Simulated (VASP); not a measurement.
# How the atoms of LaAlGe vibrate

LaAlGe, tetragonal, space group I4₁md (No. 109), a = 4.305 Å and c = 14.743 Å. The arrows show how the atoms move in three of the vibrations at the zone centre; half a period later all arrows turn round. Modes computed with PBEsol in VASP (8 × 8 × 8 k-points), at the computed lattice constants.

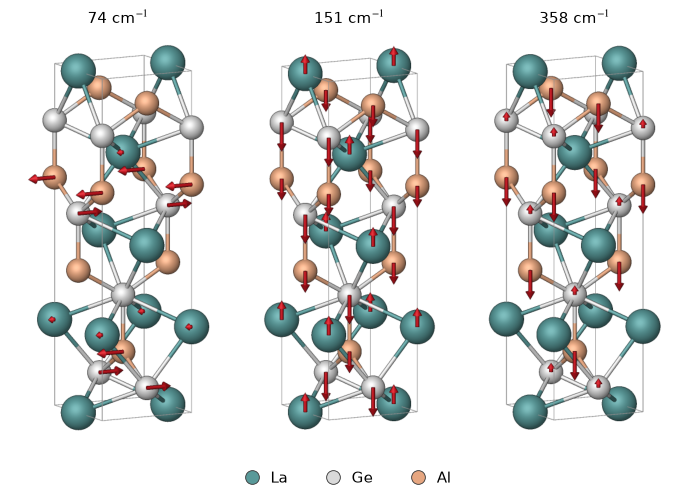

- The mode at 74 cm⁻¹ is twofold, so the motion can also point elsewhere; in it Ge has 63 % of the kinetic energy.
- The mode at 151 cm⁻¹: Ge has 49 % of the kinetic energy.
- The mode at 358 cm⁻¹: Al has 79 % of the kinetic energy.

Cost of the run (VASP, finite displacements, PBEsol, LaAlGe, 6 atoms, k-mesh 8×8×8, cutoff 450 eV): 20 min of wall time on 8 MPI ranks of Intel Xeon Platinum 8259CL at 2.50GHz (Skylake/Cascade Lake), shared host.
